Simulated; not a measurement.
## Geometry relaxation, with input and output: LiPt (part 1 of 2)

LiPt (P-6m2, 2 atoms in the cell), computed with DFT, PBE, plane waves, PAW, no spin polarisation.

The structure derives from an entry of the Crystallography Open Database. Figures and captions count atoms from 1; the log counts them from 0 in places.

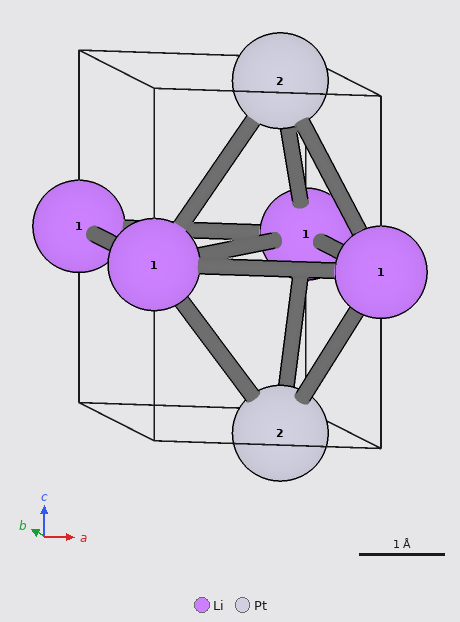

Figure 1. The structure as given in the input (ball-and-stick view of the cell of the calculation, seen slightly off an axis; atoms are numbered from 1 in the order of the input).

Input file
```yaml
crystal:
  lattice:
    - [2.7280021636, 0.0, 0.0]
    - [-1.3640010818, 2.3625191753, 0.0]
    - [0.0, 0.0, 4.2260015415]
  atoms:
    - { symbol: Li, position: [0.0, 0.0, 0.5] }
    - { symbol: Pt, position: [0.6666666667, 0.3333333333, 0.0] }
basis:
  ecutwfc: 420
kpoints:
  mp_grid: { grid: [18, 18, 10], shift: [0.5, 0.5, 0.5] }
hamiltonian:
  xc: pbe
scf:
  occupations: { method: gaussian, width: 0.1 }
output:
  forces: true
  eigenvalues: true
  stress: true
relax:
  adjacent_minimum: "off"
  f_tol: 0.005
  max_steps: 80
  cell: { stress_tol: 0.05 }
```

Machine: 2 threads of Intel Xeon @ 2.50GHz (Skylake/Cascade Lake), 12 GiB of memory available, shared host.

Launch command:
```bash
dft run input.yaml --threads 2 --pin off --max-ram 5632MiB --backend cpu --events-out ev --progress --plain --runs-dir out
```

Log
```
Warning: crystal.symmetry: narrowed to the stabiliser of the k-point mesh — unitary ops 12 → 4; excluded 8 operations that carry a point of the 18×18×10 mesh (shift [0.5, 0.5, 0.5]) off the mesh (the run samples exactly the mesh kpoints.mp_grid names, as under crystal.symmetry.detect: false, and its converged state has the mesh's symmetry, not the crystal's; ε∞, the Born charges and the force constants of a linear response (`dielectric:` by the response, `phonons.method: dfpt`) are averaged over those of the crystal's operations that the state keeps within a tolerance, where `mesh_tensors`, `unaveraged_element` or `gamma_mean_max_change_ev_ang2` stands beside them; a row that `dielectric.field_direction` solves alone is averaged likewise, with nothing beside; a Γ-centred mesh of equal divisions is mapped onto itself by every operation and keeps the whole group, as does a half-shifted one under kpoints.further_shifts: images)
Engine: dft, x86_64-unknown-linux-gnu
Pseudopotentials: kind: paw
Pseudopotential: Li, paw, valence charge 3, recommended cutoff 420 eV (normal), Li.paw
Pseudopotential: Pt, paw, valence charge 18, recommended cutoff 420 eV (normal), Pt.paw
Functional definition: PBE
  parameter kappa = 0.804
  parameter beta = 0.06672455060314922
  exchange = pbe_x(kappa = kappa, mu = beta*pi^2/3)
  correlation = pbe_c(beta = beta)
Crystal: 2 atoms, lattice volume = 27.236 Å³
Basis set: ecut = 420 eV, 537 PW (Γ), exchange–correlation on 40×40×60 points (8 copies of the dense FFT grid, shifted against one another)
Bands: 15, of which v1, the nominal top of the filled ones, is band 11 counted from 1 (10 counted from 0)
Symmetry: 4 space group operations
k-points: 450 of 3240 (time reversal used)
Non-local potential: Li, projectors of the file, l = 0: 3, l = 1: 2, l = 2: 1
Non-local potential: Pt, projectors of the file, l = 0: 3, l = 1: 2, l = 2: 2, l = 3: 1
PAW form: soft (Blöchl's): semilocal exchange-correlation on the pseudo side does not see the compensation charge
PAW one-centre angular grid: Li, 110 points (default); XC on 64 Gauss nodes
PAW one-centre angular grid: Pt, 590 points (default); XC on 64 Gauss nodes
Initial density: superposition of atomic densities (neutral atoms: chi_scale 0, normalization atom), corrected by the library's trained network
Initial wavefunctions: pseudopotential atomic-orbital guess
Functional: x = pbe(κ = 0.804, μ = 0.2195149727645171), c = pbe(β = 0.06672455060314922)
SCF iter   1: F=—  HF=-12728.922809 eV  |F-HF|=—  |Δ(HF+E_count)|=         —  Δρ=3.30e-3  dr2=1.03e-3  ethr=1.77e-3  ⟨swp⟩=5.0  Hψ=31596  notcnv=0
preconditioner: auto → none  [metal: Δε(μ)=0.002 eV  Ē_g=10.891 eV  σ=0.100 eV  W_gap=0.01  n_scr=2 (ndim 8)  ℏωp=23.6 eV  f_vac=0.000  D(μ)=0.55/eV (n_scr^D=2)  sad-step TF]
SCF iter   2: F=—  HF=-12728.923838 eV  |F-HF|=—  |Δ(HF+E_count)|=   1.03e-3  Δρ=1.79e-3  dr2=2.82e-4  ethr=4.89e-6  ⟨swp⟩=2.0  Hψ=12648  notcnv=0
SCF iter   3: F=—  HF=-12728.923961 eV  |F-HF|=—  |Δ(HF+E_count)|=   1.23e-4  Δρ=1.43e-4  dr2=3.75e-6  ethr=1.34e-6  ⟨swp⟩=2.3  Hψ=9183  notcnv=0
SCF iter   4: F=—  HF=-12728.923967 eV  |F-HF|=—  |Δ(HF+E_count)|=   5.66e-6  Δρ=3.39e-5  dr2=3.37e-7  ethr=1.79e-8  ⟨swp⟩=2.1  Hψ=9407  notcnv=0
iter 5 did not close the SCF: its close was put off for the readings that it lacked (scf_convergence_deferred on its scf_iter line)
SCF iter   5: F=-12728.923967 eV  HF=-12728.923967 eV  |F-HF|=1.35e-8  |Δ(HF+E_count)|=   2.48e-8  Δρ=9.71e-6  dr2=1.67e-8  ethr=1.60e-9  ⟨swp⟩=2.5  Hψ=10240  notcnv=0
SCF iter   6: F=-12728.923967 eV  HF=-12728.923967 eV  |F-HF|=3.75e-10  |Δ(HF+E_count)|=   5.07e-9  Δρ=2.39e-6  dr2=9.11e-10  ethr=7.95e-11  ⟨swp⟩=3.0  Hψ=22567  notcnv=0
SCF 1 converged in 6 iterations: F = -12728.923967 eV  dr2 = 9.11e-10
  greatest PAW one-centre occupation: 1.000 electrons in one spin orbital (limit 2), on the Pt atom at site 1 (counted from 0), in its partial waves of l = 0
relax step   1: F+E_penalty+E_count = -12728.92396683 eV  Δ(F+E_penalty+E_count) = +0.000e0 eV  max|allowed force component| = 4.522e-3 eV/Å  Δτ_max = 0.0000 Å  P = +3.520 GPa  Ω = 27.236 Å³  (6 SCF iters, dr2 threshold 1.00e-7 eV, accepted)
Crystal: 2 atoms, lattice volume = 28.448 Å³
Basis set: ecut = 420 eV, 567 PW (Γ), exchange–correlation on 40×40×60 points (8 copies of the dense FFT grid, shifted against one another)
Initial density: handed on by an earlier stage of this run
Initial wavefunctions: those handed on with the density
iter 1 solved again at ethr=1.11e-4 eV; its pass at ethr=3.10e-3 eV (dr2=2.33e-2 eV) is discarded
SCF iter   1: F=—  HF=-12728.930407 eV  |F-HF|=—  |Δ(HF+E_count)|=         —  Δρ=6.92e-3  dr2=2.32e-2  ethr=1.11e-4  ⟨swp⟩=1.0  Hψ=43010  notcnv=0
preconditioner: auto → none  [metal: Δε(μ)=0.008 eV  Ē_g=10.572 eV  σ=0.100 eV  W_gap=0.05  n_scr=2 (ndim 8)  ℏωp=23.1 eV  f_vac=0.000  D(μ)=0.66/eV (n_scr^D=2)]
SCF iter   2: F=—  HF=-12728.925976 eV  |F-HF|=—  |Δ(HF+E_count)|=   4.43e-3  Δρ=2.55e-3  dr2=2.79e-3  ethr=1.10e-4  ⟨swp⟩=1.0  Hψ=6750  notcnv=0
SCF iter   3: F=—  HF=-12728.925398 eV  |F-HF|=—  |Δ(HF+E_count)|=   5.78e-4  Δρ=4.06e-4  dr2=5.26e-5  ethr=1.33e-5  ⟨swp⟩=1.4  Hψ=7118  notcnv=0
SCF iter   4: F=—  HF=-12728.925409 eV  |F-HF|=—  |Δ(HF+E_count)|=   1.13e-5  Δρ=7.26e-5  dr2=5.32e-7  ethr=2.51e-7  ⟨swp⟩=1.9  Hψ=8249  notcnv=0
iter 5 did not close the SCF: its close was put off for the readings that it lacked (scf_convergence_deferred on its scf_iter line)
SCF iter   5: F=-12728.925410 eV  HF=-12728.925410 eV  |F-HF|=1.12e-8  |Δ(HF+E_count)|=   4.03e-7  Δρ=1.89e-5  dr2=5.37e-8  ethr=2.53e-9  ⟨swp⟩=2.3  Hψ=11126  notcnv=0
SCF iter   6: F=-12728.925410 eV  HF=-12728.925410 eV  |F-HF|=2.73e-11  |Δ(HF+E_count)|=   9.19e-9  Δρ=1.23e-6  dr2=2.27e-10  ethr=2.56e-10  ⟨swp⟩=1.8  Hψ=20696  notcnv=0
the search or the solves at the SCF's close seem to have found levels that the self-consistency loop had missed (the run counts 1). By its estimate they hold under 1e-12 electrons; where the run keeps them, the occupations were computed again with them
SCF 2 converged in 6 iterations: F = -12728.925410 eV  dr2 = 2.27e-10
relax step   2: F+E_penalty+E_count = -12728.92540963 eV  Δ(F+E_penalty+E_count) = -1.443e-3 eV  max|allowed force component| = 2.120e-3 eV/Å  Δτ_max = 0.0007 Å  P = -2.704 GPa  Ω = 28.448 Å³  energy of the carried Pulay correction = -3.756e-4 eV  (6 SCF iters, dr2 threshold 2.00e-7 eV, accepted)
Crystal: 2 atoms, lattice volume = 27.918 Å³
Basis set: ecut = 420 eV, 561 PW (Γ), exchange–correlation on 40×40×60 points (8 copies of the dense FFT grid, shifted against one another)
iter 1 solved again at ethr=2.50e-5 eV; its pass at ethr=3.10e-3 eV (dr2=5.26e-3 eV) is discarded
SCF iter   1: F=—  HF=-12728.933602 eV  |F-HF|=—  |Δ(HF+E_count)|=         —  Δρ=3.10e-3  dr2=4.51e-3  ethr=2.50e-5  ⟨swp⟩=1.1  Hψ=40914  notcnv=0
preconditioner: auto → none  [metal: Δε(μ)=0.026 eV  Ē_g=10.632 eV  σ=0.100 eV  W_gap=0.15  n_scr=2 (ndim 8)  ℏωp=23.3 eV  f_vac=0.000  D(μ)=0.57/eV (n_scr^D=2)]
SCF iter   2: F=—  HF=-12728.932741 eV  |F-HF|=—  |Δ(HF+E_count)|=   8.61e-4  Δρ=1.10e-3  dr2=4.89e-4  ethr=2.15e-5  ⟨swp⟩=1.0  Hψ=6750  notcnv=0
SCF iter   3: F=—  HF=-12728.932639 eV  |F-HF|=—  |Δ(HF+E_count)|=   1.03e-4  Δρ=1.98e-4  dr2=1.23e-5  ethr=2.33e-6  ⟨swp⟩=1.2  Hψ=6931  notcnv=0
SCF iter   4: F=—  HF=-12728.932644 eV  |F-HF|=—  |Δ(HF+E_count)|=   5.21e-6  Δρ=3.18e-5  dr2=9.56e-8  ethr=5.86e-8  ⟨swp⟩=2.1  Hψ=8397  notcnv=0
iter 5 did not close the SCF: its close was put off for the readings that it lacked (scf_convergence_deferred on its scf_iter line)
SCF iter   5: F=-12728.932644 eV  HF=-12728.932644 eV  |F-HF|=1.04e-9  |Δ(HF+E_count)|=   7.03e-8  Δρ=7.89e-6  dr2=8.57e-9  ethr=4.55e-10  ⟨swp⟩=2.1  Hψ=10618  notcnv=0
SCF iter   6: F=-12728.932644 eV  HF=-12728.932644 eV  |F-HF|=9.09e-12  |Δ(HF+E_count)|=   1.97e-9  Δρ=6.94e-7  dr2=7.90e-11  ethr=4.08e-11  ⟨swp⟩=1.8  Hψ=20224  notcnv=0
the search or the solves at the SCF's close seem to have found levels that the self-consistency loop had missed (the run counts 1). By its estimate they hold under 1e-12 electrons; where the run keeps them, the occupations were computed again with them
SCF 3 converged in 6 iterations: F = -12728.932644 eV  dr2 = 7.90e-11
relax step   3: F+E_penalty+E_count = -12728.93264379 eV  Δ(F+E_penalty+E_count) = -7.234e-3 eV  max|allowed force component| = 6.681e-4 eV/Å  Δτ_max = 0.0004 Å  P = -0.198 GPa  Ω = 27.918 Å³  energy of the carried Pulay correction = -2.113e-4 eV  (6 SCF iters, dr2 threshold 2.00e-7 eV, accepted)
Crystal: 2 atoms, lattice volume = 27.880 Å³
iter 1 solved again at ethr=1.64e-7 eV; its pass at ethr=3.10e-3 eV (dr2=3.45e-5 eV) is discarded
SCF iter   1: F=—  HF=-12728.932706 eV  |F-HF|=—  |Δ(HF+E_count)|=         —  Δρ=2.46e-4  dr2=2.42e-5  ethr=1.64e-7  ⟨swp⟩=2.1  Hψ=39190  notcnv=0
preconditioner: auto → none  [metal: Δε(μ)=0.022 eV  Ē_g=10.677 eV  σ=0.100 eV  W_gap=0.13  n_scr=2 (ndim 8)  ℏωp=23.3 eV  f_vac=0.000  D(μ)=0.57/eV (n_scr^D=2)]
SCF iter   2: F=—  HF=-12728.932709 eV  |F-HF|=—  |Δ(HF+E_count)|=   2.73e-6  Δρ=8.98e-5  dr2=2.37e-6  ethr=1.15e-7  ⟨swp⟩=1.0  Hψ=6750  notcnv=0
SCF iter   3: F=—  HF=-12728.932708 eV  |F-HF|=—  |Δ(HF+E_count)|=   5.73e-7  Δρ=2.37e-5  dr2=2.11e-7  ethr=1.13e-8  ⟨swp⟩=1.0  Hψ=6750  notcnv=0
iter 4 did not close the SCF: its close was put off for the readings that it lacked (scf_convergence_deferred on its scf_iter line)
SCF iter   4: F=-12728.932708 eV  HF=-12728.932708 eV  |F-HF|=1.58e-10  |Δ(HF+E_count)|=   3.75e-8  Δρ=4.56e-6  dr2=2.50e-9  ethr=1.01e-9  ⟨swp⟩=2.2  Hψ=9392  notcnv=0
iter 5 did not close the SCF: its close was put off for the readings that it lacked (scf_convergence_deferred on its scf_iter line)
SCF iter   5: F=-12728.932708 eV  HF=-12728.932708 eV  |F-HF|=4.00e-11  |Δ(HF+E_count)|=  5.42e-10  Δρ=1.18e-6  dr2=1.27e-10  ethr=1.19e-11  ⟨swp⟩=2.1  Hψ=11290  notcnv=0
SCF iter   6: F=-12728.932708 eV  HF=-12728.932708 eV  |F-HF|=1.27e-11  |Δ(HF+E_count)|=  6.37e-11  Δρ=1.96e-7  dr2=1.47e-11  ethr=1.00e-12  ⟨swp⟩=1.0  Hψ=17581  notcnv=0
SCF 4 converged in 6 iterations: F = -12728.932708 eV  dr2 = 1.47e-11
relax step   4: F+E_penalty+E_count = -12728.93270820 eV  Δ(F+E_penalty+E_count) = -6.441e-5 eV  max|allowed force component| = 3.718e-4 eV/Å  Δτ_max = 0.0002 Å  P = +0.025 GPa  Ω = 27.880 Å³  energy of the carried Pulay correction = -1.981e-4 eV  (6 SCF iters, dr2 threshold 2.00e-7 eV, accepted)
Initial wavefunctions: pseudopotential atomic-orbital guess (no wavefunctions were taken with the density)
iter 1 solved again at ethr=9.16e-9 eV; its pass at ethr=3.10e-3 eV (dr2=1.92e-6 eV) is discarded
SCF iter   1: F=—  HF=-12728.932857 eV  |F-HF|=—  |Δ(HF+E_count)|=         —  Δρ=1.28e-4  dr2=2.31e-7  ethr=9.16e-9  ⟨swp⟩=3.3  Hψ=49984  notcnv=0
preconditioner: auto → none  [metal: Δε(μ)=0.019 eV  Ē_g=10.679 eV  σ=0.100 eV  W_gap=0.11  n_scr=2 (ndim 8)  ℏωp=23.3 eV  f_vac=0.000  D(μ)=0.57/eV (n_scr^D=2)]
SCF iter   2: F=—  HF=-12728.932883 eV  |F-HF|=—  |Δ(HF+E_count)|=   2.58e-5  Δρ=6.28e-5  dr2=4.51e-8  ethr=1.10e-9  ⟨swp⟩=2.2  Hψ=9875  notcnv=0
SCF iter   3: F=—  HF=-12728.932889 eV  |F-HF|=—  |Δ(HF+E_count)|=   6.07e-6  Δρ=6.82e-6  dr2=7.23e-10  ethr=2.15e-10  ⟨swp⟩=2.5  Hψ=10717  notcnv=0
SCF iter   4: F=—  HF=-12728.932889 eV  |F-HF|=—  |Δ(HF+E_count)|=   7.49e-8  Δρ=9.42e-7  dr2=2.44e-11  ethr=3.44e-12  ⟨swp⟩=2.8  Hψ=11792  notcnv=0
iter 5 did not close the SCF: its close was put off for the readings that it lacked (scf_convergence_deferred on its scf_iter line)
SCF iter   5: F=-12728.932889 eV  HF=-12728.932889 eV  |F-HF|=7.28e-12  |Δ(HF+E_count)|=   1.20e-9  Δρ=8.67e-8  dr2=8.87e-13  ethr=1.00e-12  ⟨swp⟩=1.0  Hψ=6750  notcnv=0
SCF iter   6: F=-12728.932889 eV  HF=-12728.932889 eV  |F-HF|=0.00e0  |Δ(HF+E_count)|=  3.64e-12  Δρ=1.03e-8  dr2=2.03e-14  ethr=1.00e-12  ⟨swp⟩=3.0  Hψ=24525  notcnv=0
SCF 5 converged in 6 iterations: F = -12728.932889 eV  dr2 = 2.03e-14
relax step   5: F+E_penalty+E_count = -12728.93288923 eV  Δ(F+E_penalty+E_count) = -1.810e-4 eV  max|allowed force component| = 3.714e-4 eV/Å  Δτ_max = 0.0000 Å  P = +0.018 GPa  Ω = 27.880 Å³  stress off target by 1.99e-2 GPa  SCF on the basis re-selected at this cell (its energy is not comparable with the rows above)  (6 SCF iters)
```

The run behind this (2 atoms in its input) took 43 s on 2 threads of Intel Xeon Platinum 8175M (Skylake/Cascade Lake). The machine was shared, so the time is rough. The program was a development build.
